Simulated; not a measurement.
# Tl on the Al site in AlP: how the atoms around it move

Tl on the Al site in AlP, a crystal with space group F4̄3m: neutral, in a supercell of 54 atoms. The atoms were relaxed with r²SCAN.

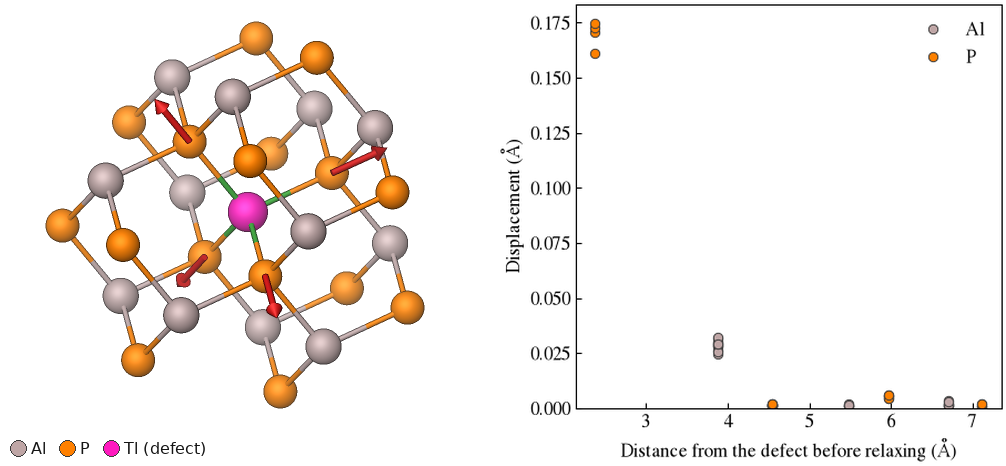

Left: the surroundings of the defect before relaxing, with arrows 9 times as long as the displacements. Right: how far each other atom moves.

The nearest neighbours of the Tl atom are four P. Their distance from it grows from 2.37 to 2.54 Å on average. The largest displacement of another atom is 0.17 Å; beyond 5.8 Å, half the shortest distance between a defect and its periodic image, no atom moves by more than 0.01 Å.

Cost of the run (relaxation of atoms, r2SCAN, Al26TlP27, 54 atoms, k-mesh 2×2×2, cutoff 500 eV): 3.1 min of wall time on 4 threads of Arm Neoverse V2, shared host.
